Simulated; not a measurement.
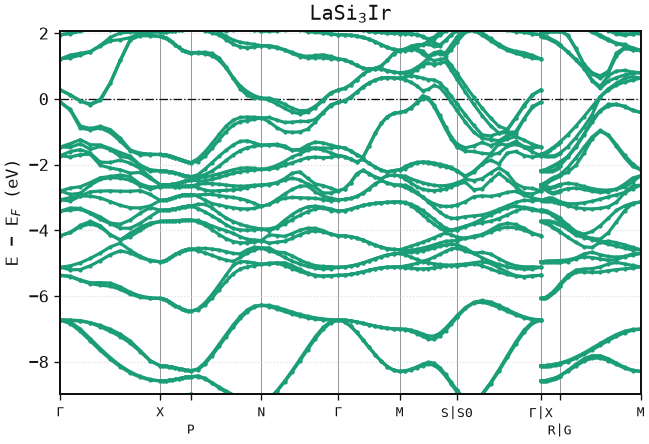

Band structure. Energies are counted from the Fermi level.

Q: Which Bravais lattice do the labels of the path belong to?

A: A body-centred tetragonal lattice: the path Γ–X–P–N–Γ–M–S|S0–Γ|X–R|G–M runs through the special points of its Brillouin zone.

System: LaSi₃Ir, space group I4mm (No. 107), 5 atoms in the cell, LaSi3Ir type; a = 5.78 Å, b = 5.78 Å, c = 5.78 Å, α = 136.56°, β = 136.56°, γ = 63.12°.

Computed with an electronic-structure code: DFT PBE, spin-orbit coupling, plane waves, PAW, 8×8×8 k mesh, 420 eV cutoff, Gaussian smearing of 0.05 eV.

Q: Is there a gap at the Fermi level?

A: A metal: bands cross the Fermi level along this path.

Q: Which levels at Γ lie nearest to the Fermi level?

A: At Γ the nearest levels lie 0.10 eV below and 0.27 eV above the Fermi level.

The PBE single point with spin-orbit coupling behind this (5 atoms in its input) took 39 s of wall time on 8 threads of AMD EPYC 7R43 (Zen 3), with a peak memory of 1.6 GiB. The host was shared, so the time is rough. The program was a development build.
